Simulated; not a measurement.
# Run report: ZnO, geometry relaxation (part 1 of 3)

The run: geometry relaxation of ZnO (P1, 36 atoms in the cell). Method and program: DFT PBE, scalar-relativistic, plane waves, PAW, no spin polarisation.

The structure derives from a Materials Project entry. It belongs to a series of runs on one base structure; here: the perfect supercell shaken and relaxed. Figures and captions count atoms from 1; the log counts them from 0 in places.

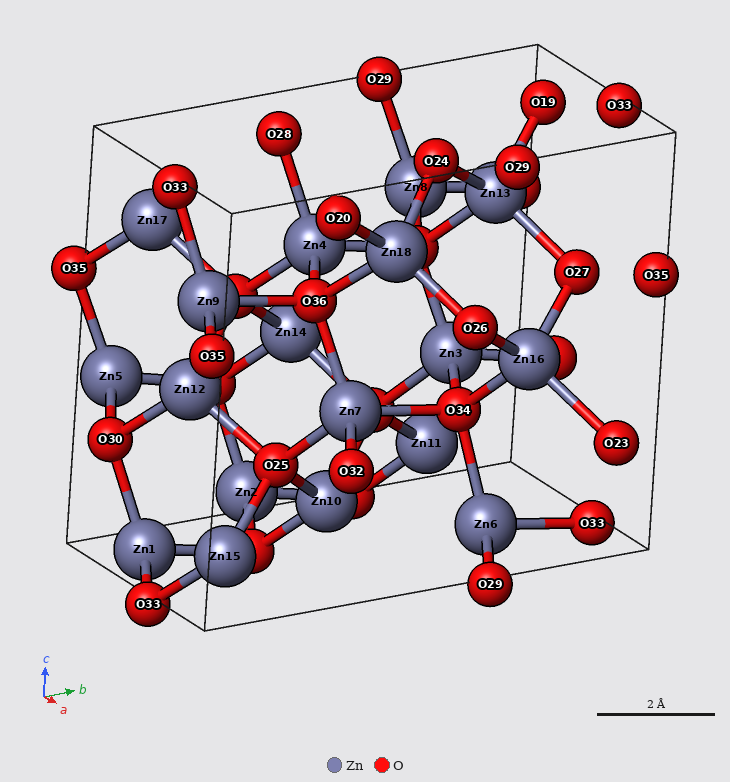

Fig. 1: The starting structure (ball-and-stick view of the cell of the calculation, seen slightly off an axis; atoms are numbered from 1 in the order of the input). Near neighbours in the crystal (not all of them lie inside the picture): Zn has 4 O at 1.87 to 2.12 Å; O has 4 Zn at 1.87 to 2.12 Å.

Summary

```csv
quantity,value
outcome,converged
space group (tolerance 0.01 Å),P1 (1) → P6₃mc (186)
electrons treated,324
free energy,−69963.2527 eV
Fermi energy,7.593 eV
gap on the k-point mesh,1.98 eV
final volume,443.69 Å³
largest force (length of the vector) at the end,0.019 eV/Å
final cell,"a = 7.764 Å, b = 7.764 Å, c = 7.764 Å, α = 78.63°, β = 78.63°, γ = 78.63°"
hardware,"8 threads of Arm Neoverse V1, 24 GiB of memory available, shared host"
wall time,43 s (CPU time 5.6 min)
peak memory,1.9 GiB
```

Input
```yaml
crystal:
  lattice:
    - [-1.0e-10, -5.680065669, -5.2931776513]
    - [-4.9190811645, 2.8400328345, -5.2931776513]
    - [4.9190811645, 2.8400328344, -5.2931776513]
  atoms:
    - { symbol: Zn, position: [0.3943625424, 0.04970958, 0.0581667104] }
    - { symbol: Zn, position: [0.0549685045, 0.3848654478, 0.0591440721] }
    - { symbol: Zn, position: [0.3852091535, 0.7218431797, 0.396665315] }
    - { symbol: Zn, position: [0.3907272187, 0.393258328, 0.7209120447] }
    - { symbol: Zn, position: [0.0530774366, 0.0600104207, 0.3993789345] }
    - { symbol: Zn, position: [0.7219546519, 0.7161798662, 0.0570258383] }
    - { symbol: Zn, position: [0.7225213542, 0.3910951404, 0.3916090192] }
    - { symbol: Zn, position: [0.0504597717, 0.7264411938, 0.7226267549] }
    - { symbol: Zn, position: [0.7227274503, 0.0513656834, 0.7219451196] }
    - { symbol: Zn, position: [0.4411131157, 0.4418104433, 0.1068768582] }
    - { symbol: Zn, position: [0.1110733415, 0.7698371124, 0.1135828066] }
    - { symbol: Zn, position: [0.4476630017, 0.1126966188, 0.4409026831] }
    - { symbol: Zn, position: [0.4337069508, 0.7838340558, 0.7787637438] }
    - { symbol: Zn, position: [0.1139907893, 0.4429241202, 0.4448358789] }
    - { symbol: Zn, position: [0.7799151625, 0.1078591566, 0.1115871697] }
    - { symbol: Zn, position: [0.7761551141, 0.7728183009, 0.4537191815] }
    - { symbol: Zn, position: [0.1170253118, 0.1096908347, 0.7783145866] }
    - { symbol: Zn, position: [0.7833730742, 0.4522379578, 0.7755870868] }
    - { symbol: O, position: [0.2587155709, 0.9356142299, 0.9283708184] }
    - { symbol: O, position: [0.9256752558, 0.267696996, 0.921737431] }
    - { symbol: O, position: [0.2571706176, 0.5932479271, 0.2574739378] }
    - { symbol: O, position: [0.2681994199, 0.2601255729, 0.597350827] }
    - { symbol: O, position: [0.9308069885, 0.9333776267, 0.2540402214] }
    - { symbol: O, position: [0.5942929893, 0.5911930149, 0.9261703865] }
    - { symbol: O, position: [0.5947065232, 0.2702954019, 0.2595668376] }
    - { symbol: O, position: [0.9257995695, 0.5960904487, 0.59526737] }
    - { symbol: O, position: [0.5925874559, 0.9284845663, 0.5932935515] }
    - { symbol: O, position: [0.3154171188, 0.3199685628, 0.9848968744] }
    - { symbol: O, position: [0.9883623993, 0.6475444626, 0.9828379464] }
    - { symbol: O, position: [0.3211713874, 0.9788872077, 0.3202637474] }
    - { symbol: O, position: [0.3157999305, 0.6489783791, 0.6480260801] }
    - { symbol: O, position: [0.9819235029, 0.3167662716, 0.3170806867] }
    - { symbol: O, position: [0.6403081155, 0.9845918494, 0.9917102928] }
    - { symbol: O, position: [0.6401024166, 0.6633802917, 0.3256365848] }
    - { symbol: O, position: [0.9857773833, 0.9807027997, 0.6594797682] }
    - { symbol: O, position: [0.6385296443, 0.3195953301, 0.6531979848] }
basis:
  ecutwfc: 420
  xc_grid: 2
kpoints:
  mp_grid: { grid: [2, 2, 2], shift: [0.5, 0.5, 0.5] }
hamiltonian:
  xc: pbe
scf:
  occupations: { method: gaussian, width: 0.02 }
output:
  forces: true
  stress: false
  eigenvalues: true
relax:
  adjacent_minimum: "off"
  f_tol: 0.03
  max_steps: 25
```

Run as:
```bash
dft run input.yaml --threads 8 --pin off --max-ram 16384MiB --backend cpu --events-out ev --progress --plain --runs-dir out
```

Log
```
Engine: dft, aarch64-unknown-linux-gnu
Pseudopotentials: kind: paw
Pseudopotential: Zn, paw, valence charge 12, recommended cutoff 420 eV (normal), Zn.paw
Pseudopotential: O, paw, valence charge 6, recommended cutoff 420 eV (normal), O.paw
Functional definition: PBE
  parameter kappa = 0.804
  parameter beta = 0.06672455060314922
  exchange = pbe_x(kappa = kappa, mu = beta*pi^2/3)
  correlation = pbe_c(beta = beta)
Crystal: 36 atoms, lattice volume = 443.685 Å³
Basis set: ecut = 420 eV, 8645 PW (Γ), exchange–correlation on 108×108×108 points (8 copies of the dense FFT grid, shifted against one another)
Bands: 198, of which v1, the nominal top of the filled ones, is band 162 counted from 1 (161 counted from 0)
Symmetry: 1 space group operations
Space group: P1 (ITA 1), of the structure as read, at distance tolerance 7.6e-5 Å
k-points: 4 of 8 (time reversal used)
Non-local potential: Zn, projectors of the file, l = 0: 2, l = 1: 2, l = 2: 3, l = 3: 1
Non-local potential: O, projectors of the file, l = 0: 2, l = 1: 2, l = 2: 1
PAW form: soft (Blöchl's): semilocal exchange-correlation on the pseudo side does not see the compensation charge
PAW one-centre angular grid: Zn, 590 points (default); XC on 64 Gauss nodes
PAW one-centre angular grid: O, 110 points (default); XC on 64 Gauss nodes
Initial density: superposition of atomic densities (neutral atoms: chi_scale 0, normalization atom), corrected by the library's trained network
Initial wavefunctions: pseudopotential atomic-orbital guess
Functional: x = pbe(κ = 0.804, μ = 0.2195149727645171), c = pbe(β = 0.06672455060314922)
SCF iter   1: F=—  HF=-69962.574252 eV  |F-HF|=—  |Δ(HF+E_count)|=         —  Δρ=8.08e-4  dr2=2.01e-3  ethr=1.77e-3  ⟨swp⟩=5.8  Hψ=2769  notcnv=0  defer=10
preconditioner: auto → Resta (q_TF=auto, 2.589 Å⁻¹)  ε∞=7.5  [insulator: Δε(μ)=1.937 eV  Ē_g=12.413 eV  σ=0.020 eV  W_gap=1.00  n_scr=130 (ndim 8)  ℏωp=31.7 eV  f_vac=0.041  D(μ)=0.00/eV (n_scr^D=0)  ε∞_Penn≈7.5]
SCF iter   2: F=—  HF=-69962.589636 eV  |F-HF|=—  |Δ(HF+E_count)|=   1.54e-2  Δρ=4.80e-4  dr2=5.78e-4  ethr=6.21e-7  ⟨swp⟩=3.0  Hψ=2015  notcnv=0  defer=121
SCF iter   3: F=—  HF=-69962.590139 eV  |F-HF|=—  |Δ(HF+E_count)|=   5.02e-4  Δρ=2.87e-4  dr2=3.09e-4  ethr=1.78e-7  ⟨swp⟩=2.0  Hψ=1246  notcnv=0  defer=121
SCF iter   4: F=—  HF=-69962.590470 eV  |F-HF|=—  |Δ(HF+E_count)|=   3.31e-4  Δρ=1.25e-4  dr2=9.32e-5  ethr=9.53e-8  ⟨swp⟩=2.0  Hψ=1190  notcnv=0  defer=121
iter 5 did not close the SCF: its close was put off for the readings that it lacked (scf_convergence_deferred on its scf_iter line)
SCF iter   5: F=-69962.590523 eV  HF=-69962.590530 eV  |F-HF|=7.00e-6  |Δ(HF+E_count)|=   5.94e-5  Δρ=4.10e-5  dr2=9.66e-6  ethr=2.88e-8  ⟨swp⟩=2.0  Hψ=1255  notcnv=0  defer=121
SCF iter   6: F=-69962.590529 eV  HF=-69962.590530 eV  |F-HF|=1.45e-6  |Δ(HF+E_count)|=   3.15e-7  Δρ=2.26e-5  dr2=4.04e-6  ethr=2.98e-9  ⟨swp⟩=8.5  Hψ=4200  notcnv=0
SCF 1 converged in 6 iterations: F = -69962.590529 eV  dr2 = 4.04e-6
  greatest PAW one-centre occupation: 0.988 electrons in one spin orbital (limit 2), on the Zn atom at site 0 (counted from 0), in its partial waves of l = 2
relax step   1: F+E_penalty+E_count = -69962.59052851 eV  Δ(F+E_penalty+E_count) = +0.000e0 eV  max|allowed force component| = 1.559e0 eV/Å  Δτ_max = 0.0000 Å  (6 SCF iters, dr2 threshold 2.25e-5 eV, accepted)
Initial density: handed on by an earlier stage of this run
Initial wavefunctions: those handed on with the density
iter 1 solved again at ethr=1.26e-5 eV; its pass at ethr=3.10e-3 eV (dr2=4.07e-2 eV) is discarded
SCF iter   1: F=—  HF=-69962.985827 eV  |F-HF|=—  |Δ(HF+E_count)|=         —  Δρ=4.78e-3  dr2=4.17e-2  ethr=1.26e-5  ⟨swp⟩=2.0  Hψ=2300  notcnv=0  defer=121
preconditioner: auto → Resta (q_TF=auto, 2.589 Å⁻¹)  ε∞=7.5  [insulator: Δε(μ)=1.964 eV  Ē_g=12.426 eV  σ=0.020 eV  W_gap=1.00  n_scr=130 (ndim 8)  ℏωp=31.7 eV  f_vac=0.042  D(μ)=0.00/eV (n_scr^D=0)  ε∞_Penn≈7.5]
SCF iter   2: F=—  HF=-69962.972755 eV  |F-HF|=—  |Δ(HF+E_count)|=   1.31e-2  Δρ=2.38e-3  dr2=1.04e-2  ethr=1.26e-5  ⟨swp⟩=3.0  Hψ=1270  notcnv=0  defer=121
SCF iter   3: F=—  HF=-69962.969965 eV  |F-HF|=—  |Δ(HF+E_count)|=   2.79e-3  Δρ=5.75e-4  dr2=1.25e-3  ethr=3.22e-6  ⟨swp⟩=2.0  Hψ=1270  notcnv=0  defer=121
SCF iter   4: F=—  HF=-69962.969714 eV  |F-HF|=—  |Δ(HF+E_count)|=   2.51e-4  Δρ=1.94e-4  dr2=2.36e-4  ethr=3.86e-7  ⟨swp⟩=2.0  Hψ=1313  notcnv=0  defer=121
SCF iter   5: F=—  HF=-69962.969727 eV  |F-HF|=—  |Δ(HF+E_count)|=   1.27e-5  Δρ=1.06e-4  dr2=5.63e-5  ethr=3.09e-8  ⟨swp⟩=9.0  Hψ=3931  notcnv=0
SCF iter   6: F=-69962.969711 eV  HF=-69962.969716 eV  |F-HF|=5.81e-6  |Δ(HF+E_count)|=   1.03e-5  Δρ=4.52e-5  dr2=1.11e-5  ethr=1.74e-8  ⟨swp⟩=6.2  Hψ=3173  notcnv=0
SCF 2 converged in 6 iterations: F = -69962.969711 eV  dr2 = 1.11e-5
  greatest PAW one-centre occupation: 0.987 electrons in one spin orbital (limit 2), on the Zn atom at site 0 (counted from 0), in its partial waves of l = 2
relax step   2: F+E_penalty+E_count = -69962.96971054 eV  Δ(F+E_penalty+E_count) = -3.792e-1 eV  max|allowed force component| = 9.812e-1 eV/Å  Δτ_max = 0.0592 Å  (6 SCF iters, dr2 threshold 1.00e-4 eV, accepted)
SCF iter   1: F=—  HF=-69963.325614 eV  |F-HF|=—  |Δ(HF+E_count)|=         —  Δρ=8.88e-3  dr2=1.60e-1  ethr=2.97e-4  ⟨swp⟩=4.2  Hψ=1885  notcnv=0  defer=121
preconditioner: auto → Resta (q_TF=auto, 2.589 Å⁻¹)  ε∞=7.5  [insulator: Δε(μ)=1.985 eV  Ē_g=12.424 eV  σ=0.020 eV  W_gap=1.00  n_scr=130 (ndim 8)  ℏωp=31.7 eV  f_vac=0.041  D(μ)=0.00/eV (n_scr^D=0)  ε∞_Penn≈7.5]
SCF iter   2: F=—  HF=-69963.265199 eV  |F-HF|=—  |Δ(HF+E_count)|=   6.04e-2  Δρ=4.24e-3  dr2=3.76e-2  ethr=4.95e-5  ⟨swp⟩=3.0  Hψ=1466  notcnv=0  defer=121
SCF iter   3: F=—  HF=-69963.252982 eV  |F-HF|=—  |Δ(HF+E_count)|=   1.22e-2  Δρ=8.26e-4  dr2=2.33e-3  ethr=1.16e-5  ⟨swp⟩=2.0  Hψ=1270  notcnv=0  defer=121
SCF iter   4: F=—  HF=-69963.252680 eV  |F-HF|=—  |Δ(HF+E_count)|=   3.02e-4  Δρ=3.40e-4  dr2=4.91e-4  ethr=7.18e-7  ⟨swp⟩=2.0  Hψ=1303  notcnv=0  defer=121
SCF iter   5: F=—  HF=-69963.252748 eV  |F-HF|=—  |Δ(HF+E_count)|=   6.74e-5  Δρ=1.60e-4  dr2=1.34e-4  ethr=1.52e-7  ⟨swp⟩=2.0  Hψ=1230  notcnv=0  defer=121
SCF iter   6: F=-69963.252730 eV  HF=-69963.252750 eV  |F-HF|=1.95e-5  |Δ(HF+E_count)|=   1.92e-6  Δρ=7.43e-5  dr2=2.95e-5  ethr=1.86e-8  ⟨swp⟩=9.0  Hψ=3878  notcnv=0
SCF 3 converged in 6 iterations: F = -69963.252730 eV  dr2 = 2.95e-5
  greatest PAW one-centre occupation: 0.987 electrons in one spin orbital (limit 2), on the Zn atom at site 13 (counted from 0), in its partial waves of l = 2
relax step   3: F+E_penalty+E_count = -69963.25273018 eV  Δ(F+E_penalty+E_count) = -2.830e-1 eV  max|allowed force component| = 1.581e-2 eV/Å  Δτ_max = 0.0662 Å  (6 SCF iters, dr2 threshold 6.02e-5 eV, accepted)
iter 1 solved again at ethr=9.15e-9 eV; its pass at ethr=3.10e-3 eV (dr2=2.96e-5 eV) is discarded
SCF iter   1: F=—  HF=-69963.252818 eV  |F-HF|=—  |Δ(HF+E_count)|=         —  Δρ=7.49e-5  dr2=2.96e-5  ethr=9.15e-9  ⟨swp⟩=1.0  Hψ=1856  notcnv=0
preconditioner: auto → Resta (q_TF=auto, 2.589 Å⁻¹)  ε∞=7.5  [insulator: Δε(μ)=1.981 eV  Ē_g=12.413 eV  σ=0.020 eV  W_gap=1.00  n_scr=130 (ndim 8)  ℏωp=31.7 eV  f_vac=0.041  D(μ)=0.00/eV (n_scr^D=0)  ε∞_Penn≈7.5]
SCF iter   2: F=—  HF=-69963.252746 eV  |F-HF|=—  |Δ(HF+E_count)|=   7.21e-5  Δρ=3.57e-5  dr2=1.08e-5  ethr=9.15e-9  ⟨swp⟩=2.0  Hψ=1247  notcnv=0
SCF iter   3: F=—  HF=-69963.252746 eV  |F-HF|=—  |Δ(HF+E_count)|=   2.45e-8  Δρ=2.31e-5  dr2=5.64e-6  ethr=3.34e-9  ⟨swp⟩=2.0  Hψ=1247  notcnv=0
SCF iter   4: F=—  HF=-69963.252747 eV  |F-HF|=—  |Δ(HF+E_count)|=   8.52e-7  Δρ=1.27e-5  dr2=5.95e-7  ethr=1.74e-9  ⟨swp⟩=2.0  Hψ=1247  notcnv=0
SCF iter   5: F=-69963.252747 eV  HF=-69963.252747 eV  |F-HF|=8.31e-9  |Δ(HF+E_count)|=   1.35e-7  Δρ=2.78e-6  dr2=4.22e-8  ethr=3.09e-11  ⟨swp⟩=5.2  Hψ=3488  notcnv=0
SCF 4 converged in 5 iterations: F = -69963.252747 eV  dr2 = 4.22e-8
  greatest PAW one-centre occupation: 0.987 electrons in one spin orbital (limit 2), on the Zn atom at site 15 (counted from 0), in its partial waves of l = 2
relax step   4: F+E_penalty+E_count = -69963.25274683 eV  Δ(F+E_penalty+E_count) = -1.665e-5 eV  max|allowed force component| = 1.567e-2 eV/Å  Δτ_max = 0.0000 Å  (5 SCF iters, accepted)
```

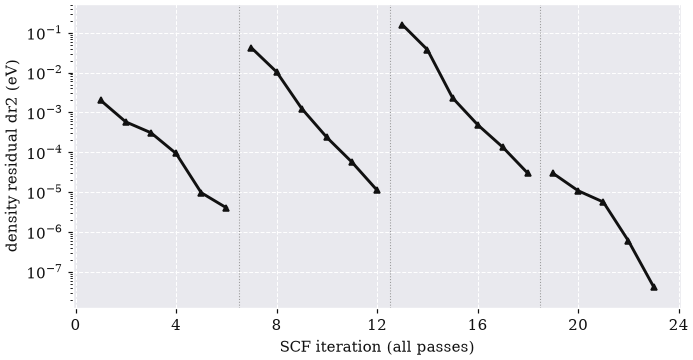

Fig. 2: Convergence of the self-consistent field: density residual dr2 against the SCF iteration. The dotted lines part the SCF passes of the relaxation: geometry steps, rejected trials and re-solves on a re-selected basis. The passes take 6, 6, 6 and 5 iterations.

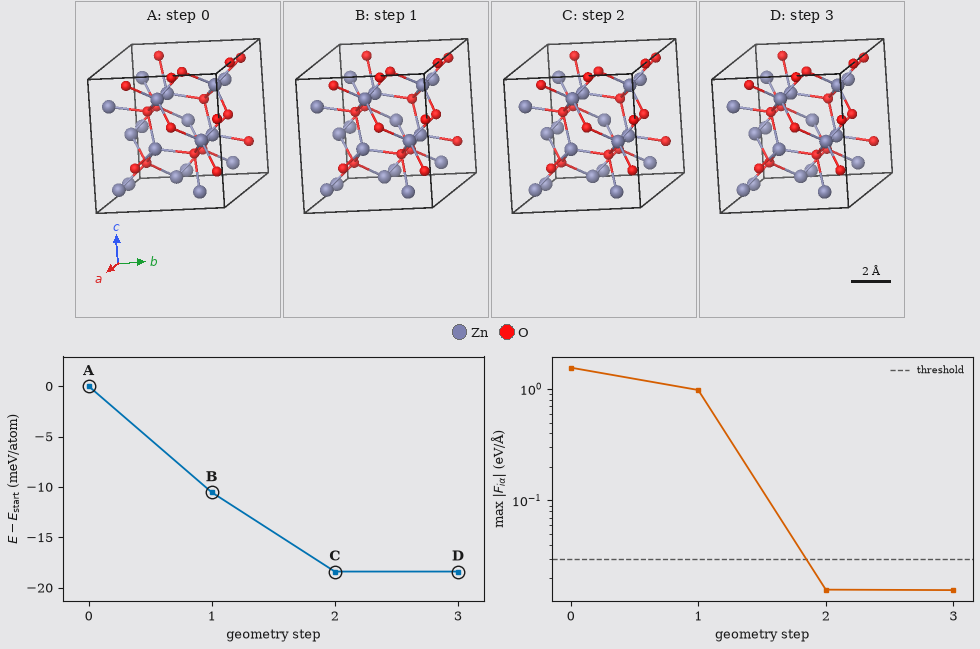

Fig. 3: Frames of the relaxation (ball-and-stick view of the cell of the calculation, seen slightly off an axis) above the curves, on which the letters mark them (the first geometry is step 0 here and step 1 in the log).

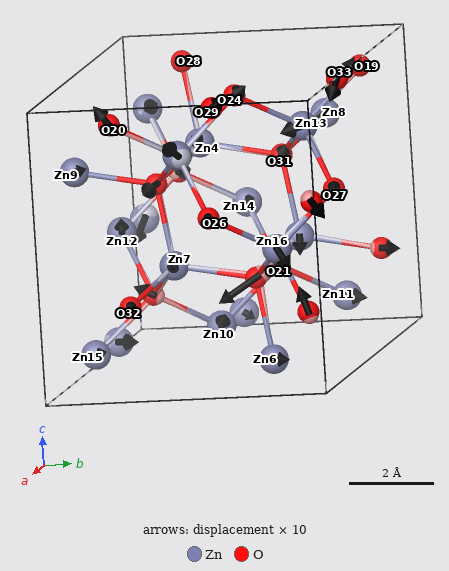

Fig. 4: Start (faint) and end (solid) with the displacements as black arrows, magnified 10 times (ball-and-stick view of the cell of the calculation, seen slightly off an axis). The atom that moves furthest is O34 (0.12 Å). By element the largest moves are O 0.12 Å, Zn 0.09 Å. The lattice vectors keep their values. Among the contacts that change: Zn1–O33 1.871 → 1.996 Å, Zn16–O23 2.120 → 1.998 Å, Zn18–O36 2.119 → 2.007 Å, Zn4–O36 1.895 → 1.997 Å. Among the angles that change: O33–Zn6–O34 104.1° → 110.2°, Zn6–O34–Zn7 104.1° → 110.1°, O24–Zn18–O36 103.0° → 108.6°. The space group (tolerance 0.01 Å) goes from P1 (No. 1) to P6_3mc (No. 186). After 3 geometry steps the energy has fallen by 18.4 meV per atom. The largest force component goes from 1.6 to 0.016 eV/Å. (Atoms are counted from 1 in the order of the input.)
